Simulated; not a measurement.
## Carriers in MgO (Periclase)

Aim: where do the bands of MgO (Periclase) have their extrema, how heavy are electrons and holes, and what Seebeck coefficient follows?

Method: DFT PBEsol, scalar-relativistic, plane waves, norm-conserving pseudopotentials.

**What experiment says.**

“Electronic structure of alkaline earth and post-transition metal oxides” (2009, arxiv:0908.1581) quotes from earlier work for MgO, rocksalt (bulk crystal): band gap (literature experimental gap) 7.83 eV [Literature value based on experiment; other listed experimental values range from 7.7 to …].

The database entry behind the starting cell differs from later determinations by our own check (about 0.1 % long), so it need not match the best structure at ambient conditions.

### 1. Starting point

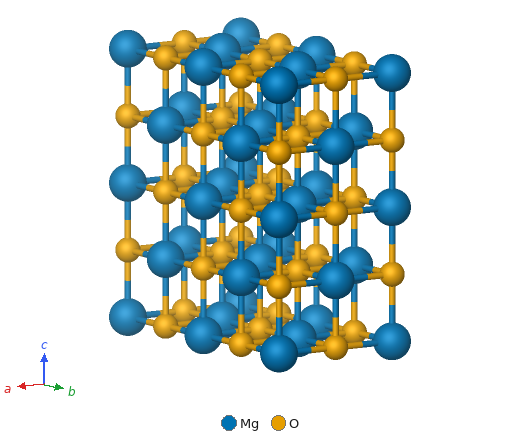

The cell as given, from a free direction (magnesium blue, oxygen orange). 1×2×2 cells are drawn. This picture shows the conventional cell, with its axes. Some periodic images of atoms are drawn too.

### 2. A first look on a coarse mesh

A coarse mesh with broad smearing shows cheaply whether there is a gap and how far the cell is from rest. The later settings follow from it.

input.yaml reads:

```yaml
crystal:
  lattice:
    - [0.0, 2.1085, 2.1085]
    - [2.1085, 0.0, 2.1085]
    - [2.1085, 2.1085, 0.0]
  atoms:
    - { symbol: Mg, position: [0.0, 0.0, 0.0] }
    - { symbol: O, position: [0.5, 0.5, 0.5] }
kpoints:
  mp_grid: { grid: [8, 8, 8] }
hamiltonian:
  xc: pbesol
  pseudopotentials: { kind: nc }
scf:
  occupations: { method: gaussian, width: 0.05 }
output:
  forces: true
  stress: true
  eigenvalues: true
```

Command:

```console
$ dft run input.yaml --threads 4 --pin off --max-ram 9216MiB --backend cpu --events-out ev --progress --plain --runs-dir out
```

Numbers of over 12 decimals in the logs are rounded to 6 here.

Output:

```text
Engine: dft, aarch64-unknown-linux-gnu
Pseudopotentials: kind: nc
Pseudopotential: Mg, nc, valence charge 10, recommended cutoff 1142.878222 eV (normal), Mg.nc.paw (PseudoDojo's, or run here from an input of PseudoDojo's)
Pseudopotential: O, nc, valence charge 6, recommended cutoff 1142.878222 eV (normal), O.nc.paw (PseudoDojo's, or run here from an input of PseudoDojo's)
Functional definition: PBEsol
  exchange = pbesol_x
  correlation = pbesol_c
Crystal: 2 atoms, lattice volume = 18.748 Å³
Basis set: ecut = 1142.878222 eV, 1639 PW (Γ), exchange–correlation on 72×72×72 points (8 copies of the dense FFT grid, shifted against one another)
Bands: 12, of which v1, the nominal top of the filled ones, is band 8 counted from 1 (7 counted from 0)
Symmetry: 48 space group operations
Space group: Fm-3m (ITA 225), of the structure as read, at distance tolerance 2.7e-5 Å
k-points: 29 of 512
Non-local potential: Mg, projectors of the file, l = 0: 2, l = 1: 2
Non-local potential: O, projectors of the file, l = 0: 2, l = 1: 2, l = 2: 1
Initial density: superposition of atomic densities (chi_scale 0.1, normalization cell, long waves kept (reshape's long-wave potential 0.00 eV rms))
Initial wavefunctions: pseudopotential atomic-orbital guess
Functional: x = pbesol(κ = 0.804, μ = 0.123457), c = pbesol(β = 0.046)
SCF iter   1: F=—  HF=-2065.988254 eV  |F-HF|=—  |Δ(HF+E_count)|=         —  Δρ=9.35e-2  dr2=7.08e-1  ethr=3.10e-3  ⟨swp⟩=5.6  Hψ=2212  notcnv=0
preconditioner: auto → none  [insulator: Δε(μ)=4.411 eV  Ē_g=18.162 eV  σ=0.050 eV  W_gap=1.00  n_scr=8 (ndim 8)  ℏωp=24.3 eV  f_vac=0.000  D(μ)=0.00/eV (n_scr^D=0)  ε∞_Penn≈2.8]
SCF iter   2: F=—  HF=-2065.693888 eV  |F-HF|=—  |Δ(HF+E_count)|=   2.94e-1  Δρ=3.08e-2  dr2=8.81e-2  ethr=3.10e-3  ⟨swp⟩=2.4  Hψ=870  notcnv=0
SCF iter   3: F=—  HF=-2065.676848 eV  |F-HF|=—  |Δ(HF+E_count)|=   1.70e-2  Δρ=9.01e-3  dr2=4.76e-3  ethr=5.51e-4  ⟨swp⟩=2.1  Hψ=662  notcnv=0
SCF iter   4: F=—  HF=-2065.677428 eV  |F-HF|=—  |Δ(HF+E_count)|=   5.80e-4  Δρ=4.11e-3  dr2=2.38e-3  ethr=2.97e-5  ⟨swp⟩=2.0  Hψ=569  notcnv=0
SCF iter   5: F=—  HF=-2065.676934 eV  |F-HF|=—  |Δ(HF+E_count)|=   4.94e-4  Δρ=2.95e-4  dr2=3.50e-6  ethr=1.49e-5  ⟨swp⟩=2.0  Hψ=453  notcnv=0
SCF iter   6: F=—  HF=-2065.676846 eV  |F-HF|=—  |Δ(HF+E_count)|=   8.72e-5  Δρ=5.58e-5  dr2=9.81e-8  ethr=6.25e-10  ⟨swp⟩=5.3  Hψ=1953  notcnv=0
SCF iter   7: F=-2065.676846 eV  HF=-2065.676846 eV  |F-HF|=2.91e-11  |Δ(HF+E_count)|=   1.32e-8  Δρ=2.41e-6  dr2=3.46e-10  ethr=6.13e-10  ⟨swp⟩=3.0  Hψ=1327  notcnv=0
SCF 1 converged in 7 iterations: F = -2065.676846 eV  dr2 = 3.46e-10
SCF converged after 7 iterations
Free energy (F): -2065.676846 eV
Harris-Foulkes:  -2065.676846 eV  (|F-HF|=2.91e-11)
Internal energy: -2065.676846 eV  (E = F + TS)
E sigma→0 (E₀):  -2065.676846 eV
Fermi energy:    10.208417 eV
--- Per-component energies (eV) ---
  E_band       = -294.698838
  E_kinetic    = 1229.785274
  E_local      = -1677.617433  (includes V_loc(G=0)·N_el)
  E_nonlocal   = -565.725825
  E_hartree    = 563.416627
  E_xc         = -327.678612
  E_vxc        = -407.974603  (∫ρ·V_xc dr)
  E_ewald      = -1287.856876
  E_smearing   = -0.000000  (= −TS)
  E_closure    = 0.000000  (closes the sum)
  Σ components = -2065.676846   (vs F -2065.676846, Δ=0.00e0)
--- Forces (eV/Å), atoms counted from 1 ---
  atom   1  Mg    -0.00000000     0.00000000     0.00000000
  atom   2  O      0.00000000    -0.00000000    -0.00000000
  max |Σ_I F_I| component: 6.48e-29 eV/Å
--- Stress (GPa, compression-positive) ---
       -0.364102       0.000000      -0.000000
       -0.000000      -0.364102       0.000000
       -0.000000       0.000000      -0.364102
  P = ⅓ Tr σ = -0.3641 GPa (-3.641 kbar)
--- Band table (eV; the first three rows and the last of 29) ---
  k-point 0: bands = [... 4 lower, -9.2249, 7.8928, 7.8928, 7.8928, 12.5234, 23.6586, 23.6586, 23.6586]
  k-point 1: bands = [... 4 lower, -9.0545, 6.9325, 7.7913, 7.7913, 13.4377, 21.9153, 24.0077, 24.0077]
  k-point 2: bands = [... 4 lower, -8.6123, 5.2219, 7.5572, 7.5572, 14.8703, 20.3388, 24.4581, 24.4581]
  k-point 28: bands = [... 4 lower, -7.5931, 4.9324, 4.9324, 6.1193, 19.4000, 19.4000, 19.9470, 23.2688]
```

It took 1.2 s on 4 threads of Arm Neoverse V1, shared host; peak memory 0.28 GiB.

This step gave:

```yaml
free_energy: -2065.6768 eV
pressure: -0.3641 GPa
energy_per_atom: -1032.8384 eV
volume_per_atom: 9.374 Å³
vbm_k: 0, 0, 0
cbm_k: 0, 0, 0
gap_on_the_ground_state_mesh: 4.631 eV
direct_gap_on_the_ground_state_mesh: 4.631 eV
```

The cell starts near rest (-0.4 GPa), and the mesh shows a gap of 4.63 eV.

### 3. Run at the given cell

The cell keeps its given size, so that the results do not carry the functional's error in volume. Symmetry or small forces leave the ions in place.

input.yaml, the sections that differ from step 2:

```yaml
kpoints:
  mp_grid: { grid: [10, 10, 10] }
scf:
  occupations: { method: gaussian, width: 0.02 }
output:
  forces: true
  stress: true
  eigenvalues: true
  populations: true
  write_density: true
  write_potential: true
  elf: true
  volumetric_format: npy
# crystal, hamiltonian: as in step 2
```

Output:

```text
[...]
Crystal: 2 atoms, lattice volume = 18.748 Å³
Basis set: ecut = 1142.878222 eV, 1639 PW (Γ), exchange–correlation on 72×72×72 points (8 copies of the dense FFT grid, shifted against one another)
Bands: 12, of which v1, the nominal top of the filled ones, is band 8 counted from 1 (7 counted from 0)
Symmetry: 48 space group operations
[...]
k-points: 47 of 1000
[...]
SCF iter   1: F=—  HF=-2065.988177 eV  |F-HF|=—  |Δ(HF+E_count)|=         —  Δρ=9.35e-2  dr2=7.08e-1  ethr=3.10e-3  ⟨swp⟩=5.2  Hψ=3631  notcnv=0
[...]
SCF iter   7: F=-2065.676874 eV  HF=-2065.676874 eV  |F-HF|=3.00e-11  |Δ(HF+E_count)|=   1.64e-8  Δρ=2.24e-6  dr2=3.01e-10  ethr=5.75e-10  ⟨swp⟩=6.0  Hψ=3195  notcnv=0
SCF 1 converged in 7 iterations: F = -2065.676874 eV  dr2 = 3.01e-10
SCF converged after 7 iterations
Free energy (F): -2065.676874 eV
[...]
Internal energy: -2065.676874 eV  (E = F + TS)
E sigma→0 (E₀):  -2065.676874 eV
Fermi energy:    10.208138 eV
[...]
--- Stress (GPa, compression-positive) ---
       -0.363231       0.000000      -0.000000
       -0.000000      -0.363231      -0.000000
       -0.000000       0.000000      -0.363231
  P = ⅓ Tr σ = -0.3632 GPa (-3.632 kbar)
--- Band table (eV; the first three rows and the last of 47) ---
  k-point 0: bands = [... 4 lower, -9.2249, 7.8928, 7.8928, 7.8928, 12.5234, 23.6585, 23.6585, 23.6585]
  k-point 1: bands = [... 4 lower, -9.1146, 7.2363, 7.8263, 7.8263, 13.1529, 22.3557, 23.8927, 23.8927]
  k-point 2: bands = [... 4 lower, -8.8115, 5.9104, 7.6576, 7.6576, 14.3417, 20.8104, 24.3512, 24.3512]
  k-point 46: bands = [... 4 lower, -7.5993, 4.5490, 5.3581, 6.1581, 18.7712, 19.6226, 19.9267, 23.6761]
--- Löwdin populations: 2 sites ---
  site symbol       q [e]
     0     Mg      8.4826
     1      O      7.3543
  spilling = 0.010191 (of n_electrons = 16.000000)
```

It took 1.2 s on 4 threads; peak memory 0.31 GiB.

Numbers from this step:

| Property | Result |
| --- | --- |
| free energy | -2065.6769 eV |
| pressure | -0.3632 GPa |

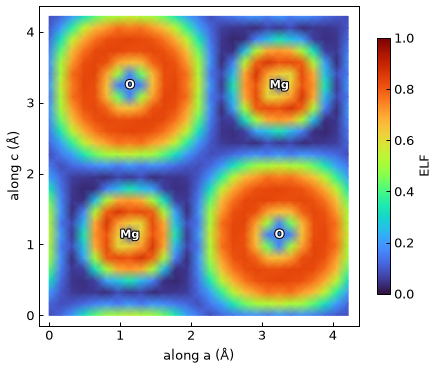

ELF in the ac plane of the conventional cell at fractional y = 0.000, with atoms of Mg and O within 0.2 Å of it. It is the smooth field of the valence electrons, not physical close to the nuclei. The map starts off the cell's origin, so that atoms lie inside it.

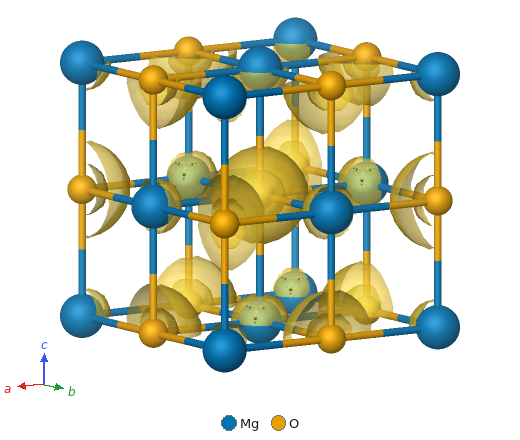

Surface of ELF = 0.78.

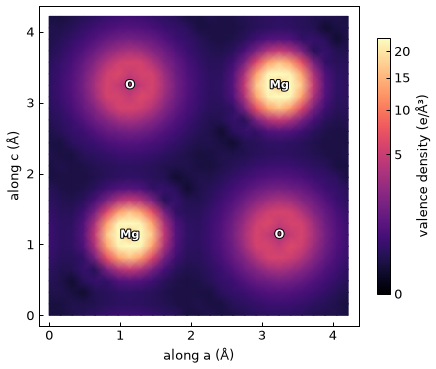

Valence density in the ac plane of the conventional cell at fractional y = 0.000, with atoms of Mg and O within 0.2 Å of it. It is the smooth field of the valence electrons, not physical close to the nuclei. The map starts off the cell's origin, so that atoms lie inside it. The colour scale is stretched toward low values.

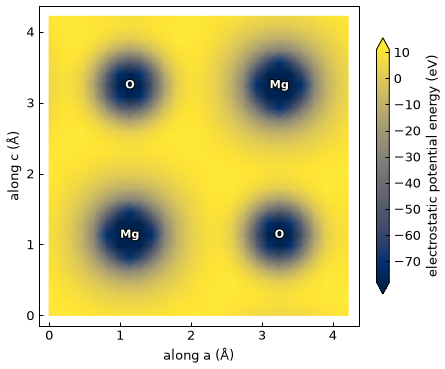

Electrostatic potential energy in the ac plane of the conventional cell at fractional y = 0.000, with atoms of Mg and O within 0.2 Å of it. With pseudopotentials it is smooth inside the atoms' cores, unlike the true potential. The map starts off the cell's origin, so that atoms lie inside it.

The run ends at a pressure of -0.36 GPa.

### 4. Band mesh and path

Transport needs the bands over the whole zone. They are solved at fixed density on 20×20×20 points, with empty bands.

input.yaml, the sections that differ from step 3:

```yaml
kpoints:
  mp_grid: { grid: [10, 10, 10] }
  band_path:
    path:
      - [[0.0, 0.0, 0.0], [0.5, 0.0, 0.5], [0.625, 0.25, 0.625]]
      - [[0.375, 0.375, 0.75], [0.0, 0.0, 0.0], [0.5, 0.5, 0.5], [0.5, 0.25, 0.75], [0.5, 0.0, 0.5]]
    npoints: 8
scf:
  occupations: { method: gaussian, width: 0.01 }
  n_extra_bands: 8
output:
  eigenvalues: true
  boltztrap: { nscf_kmesh: [20, 20, 20] }
checkpoint:
  read: start.run
  write: ck
  compress: false
  write_wavefunctions: false
  write_every: 100000
# crystal, hamiltonian: as in step 3
```

Output:

```text
Warning: checkpoint.read: basis.xc_grid differs: saved 2, current 1 (points along each axis for each point of the dense box; where the key is left out runs that use forces, runs that use the stress, dielectric runs by a finite field, finite-displacement phonons, runs of phonons.displacement_patterns under a GGA or a meta-GGA, phonons by method: dfpt, dielectric runs by the response, runs on support functions, runs on [...]
[...]
Crystal: 2 atoms, lattice volume = 18.748 Å³
Basis set: ecut = 1142.878222 eV, 1639 PW (Γ)
Bands: 16, of which v1, the nominal top of the filled ones, is band 8 counted from 1 (7 counted from 0)
Symmetry: 48 space group operations
[...]
k-points: 47 of 1000
[...]
iter 1 solved again at ethr=1.79e-7 eV; its pass at ethr=3.10e-3 eV (dr2=2.87e-5 eV) is discarded
SCF iter   1: F=—  HF=-2065.676964 eV  |F-HF|=—  |Δ(HF+E_count)|=         —  Δρ=3.02e-6  dr2=3.23e-10  ethr=1.79e-7  ⟨swp⟩=3.6  Hψ=6531  notcnv=0
eigensolver tolerance schedule: the retry pair's looser diagonalisation over-reported the residual by 88764.53 of it (diagonalisation noise at an unbounded share of the residual, at the tolerance the schedule requests for it); recorded, not acted on — ethr = c·dr2/N_el stays at c = 1.0e-1
[...]
SCF iter   2: F=-2065.676964 eV  HF=-2065.676964 eV  |F-HF|=1.40e-10  |Δ(HF+E_count)|=   1.28e-8  Δρ=1.77e-6  dr2=2.35e-10  ethr=2.02e-12  ⟨swp⟩=5.4  Hψ=2737  notcnv=0
SCF 1 converged in 2 iterations: F = -2065.676964 eV  dr2 = 2.35e-10
NSCF: frozen V_eff on 50 k-points
[...]
SCF converged after 2 iterations
Free energy (F): -2065.676964 eV
[...]
Internal energy: -2065.676964 eV  (E = F + TS)
E sigma→0 (E₀):  -2065.676964 eV
Fermi energy:    10.208105 eV
[...]
--- Band table (eV; the first three rows and the last of 47) ---
  k-point 0: bands = [... 4 lower, -9.2249, 7.8928, 7.8928, 7.8928, 12.5234, 23.6586, 23.6586, 23.6586, ... 4 higher]
  k-point 1: bands = [... 4 lower, -9.1146, 7.2363, 7.8263, 7.8263, 13.1529, 22.3557, 23.8927, 23.8927, ... 4 higher]
  k-point 2: bands = [... 4 lower, -8.8115, 5.9104, 7.6576, 7.6576, 14.3417, 20.8104, 24.3512, 24.3512, ... 4 higher]
  k-point 46: bands = [... 4 lower, -7.5993, 4.5490, 5.3581, 6.1581, 18.7712, 19.6226, 19.9267, 23.6760, ... 4 higher]
```

It took 3.4 s on 4 threads; peak memory 0.38 GiB; 12 s of CPU time.

Numbers from this step:

```
free energy     : -2065.6770 eV
energy per atom : -1032.8385 eV
```

Electronic bands along the path, in eV, zero at the Fermi level of the run; v1 is the highest filled band, c1 the lowest empty one:

```tsv
point	v3	v2	v1	c1
Γ	-2.31	-2.31	-2.31	2.31
X	-6.40	-3.66	-3.66	6.71
U	-5.81	-5.03	-3.46	7.65
jump to K	-5.81	-5.03	-3.46	7.65
Γ	-2.31	-2.31	-2.31	2.31
L	-6.96	-2.96	-2.96	5.43
W	-5.28	-5.28	-4.09	9.19
X	-6.40	-3.66	-3.66	6.71
```

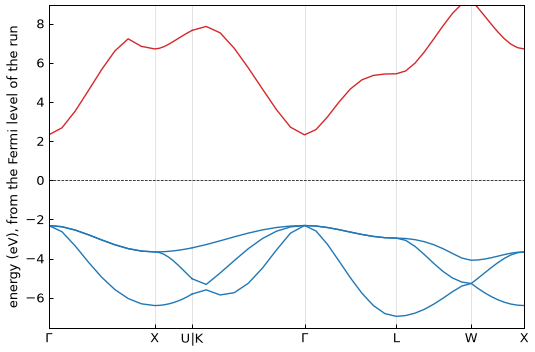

Electronic bands along the path; lines of filled and empty bands in two colours.

The path shows a direct gap of 4.63 eV (valence top at Γ, conduction bottom at Γ).

### 5. Curvature at the band edges

The curvature is taken from levels at small steps around each extremum, in 13 directions and at two step lengths.

input.yaml, the sections that differ from step 4:

```yaml
kpoints:
  mp_grid: { grid: [10, 10, 10] }
output:
  eigenvalues: true
  eigenstates:
    kpoints:
      - [0.0, 0.0, 0.0]
      - [0.0, 0.002684626, 0.002684626]
      - [0.002684626, 0.0, 0.002684626]
      - [0.002684626, 0.002684626, 0.0]
      - [0.001898317, 0.001898317, 0.003796634]
      - [-0.001898317, 0.001898317, 0.0]
      - [0.001898317, 0.003796634, 0.001898317]
      - [-0.001898317, 0.0, 0.001898317]
      [... 98 more points cut here ...]
# crystal, hamiltonian, scf, checkpoint: as in step 4
```

Output:

```text
[...]
Crystal: 2 atoms, lattice volume = 18.748 Å³
Basis set: ecut = 1142.878222 eV, 1639 PW (Γ)
Bands: 16, of which v1, the nominal top of the filled ones, is band 8 counted from 1 (7 counted from 0)
Symmetry: 48 space group operations
[...]
k-points: 47 of 1000
[...]
SCF iter   2: F=-2065.676964 eV  HF=-2065.676964 eV  |F-HF|=1.40e-10  |Δ(HF+E_count)|=   1.28e-8  Δρ=1.77e-6  dr2=2.35e-10  ethr=2.02e-12  ⟨swp⟩=5.4  Hψ=2737  notcnv=0
SCF 1 converged in 2 iterations: F = -2065.676964 eV  dr2 = 2.35e-10
[...]
SCF converged after 2 iterations
Free energy (F): -2065.676964 eV
[...]
Internal energy: -2065.676964 eV  (E = F + TS)
E sigma→0 (E₀):  -2065.676964 eV
Fermi energy:    10.208105 eV
[...]
--- Band table (eV; the first three rows and the last of 47) ---
  k-point 0: bands = [... 4 lower, -9.2249, 7.8928, 7.8928, 7.8928, 12.5234, 23.6586, 23.6586, 23.6586, ... 4 higher]
  k-point 1: bands = [... 4 lower, -9.1146, 7.2363, 7.8263, 7.8263, 13.1529, 22.3557, 23.8927, 23.8927, ... 4 higher]
  k-point 2: bands = [... 4 lower, -8.8115, 5.9104, 7.6576, 7.6576, 14.3417, 20.8104, 24.3512, 24.3512, ... 4 higher]
  k-point 46: bands = [... 4 lower, -7.5993, 4.5490, 5.3581, 6.1581, 18.7712, 19.6226, 19.9267, 23.6760, ... 4 higher]
```

Wall time 1.8 s (4 threads); peak memory 0.3 GiB.

Numbers from this step:

```yaml
gap: 4.631 eV
least_direct_gap_at_the_extrema: 4.631 eV
```

Principal masses from central differences at 0.008 and 0.03 1/Å; none where several bands meet, where no mass tensor could be fitted or where the gap at the point is too small for a parabola. Band extrema:

```tsv
band	point	k1	k2	k3	valleys in the zone	degeneracy	E - E_VBM (eV)	direct gap there (eV)	m1 (m_e)	m2 (m_e)	m3 (m_e)	DOS mass of one valley (m_e)	conductivity mass (m_e)	non-parabolicity (1/eV)
conduction	Γ	0	0	0	1	1	4.631	4.631	0.343	0.343	0.343	0.343	0.343	-
valence	Γ	0	0	0	1	3	0	4.631	-	-	-	-	-	-
```

Cartesian directions of the cell. Directional masses, by row:

```tsv
band	point	branch from the edge	offset from the edge (eV)	m along 100 (m_e)	m along 010 (m_e)	m along 001 (m_e)	m along 110 (m_e)	m along 101 (m_e)	m along 011 (m_e)	m along 111 (m_e)
conduction	Γ	1	0	0.343	0.343	0.343	0.343	0.343	0.343	0.343
valence	Γ	1	0	2.1	2.1	2.1	5.83	5.83	5.83	3.66
valence	Γ	2	0	2.1	2.1	2.1	2.09	2.09	2.09	3.66
valence	Γ	3	0	0.385	0.385	0.385	0.345	0.345	0.345	0.333
```

Band alignment, in eV, zero at the valence-band maximum:

```tsv
	energy (eV)
conduction Γ	4.63
valence Γ	0.00
valence Γ	0.00
valence Γ	0.00
```

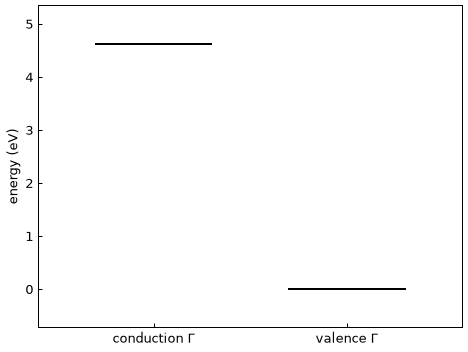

Band alignment.

The refined gap is 4.631 eV, within a few meV of the value on the ground-state mesh. The valence top is threefold here, which spin–orbit coupling would split.

(Part 1 of 2 ends here.)

[Launcher and loader lines and one remark on files are left out of these logs.]

[Logs are printed without paths, hosts, clocks, repeated set-up lines and the standing remarks that a program may print on its own settings, such as how far it seeks lower states.]

[Hosts, paths, dates, database ids (printed as entryN), source tags and the programs' standing remarks are cut or masked in the printed files.]
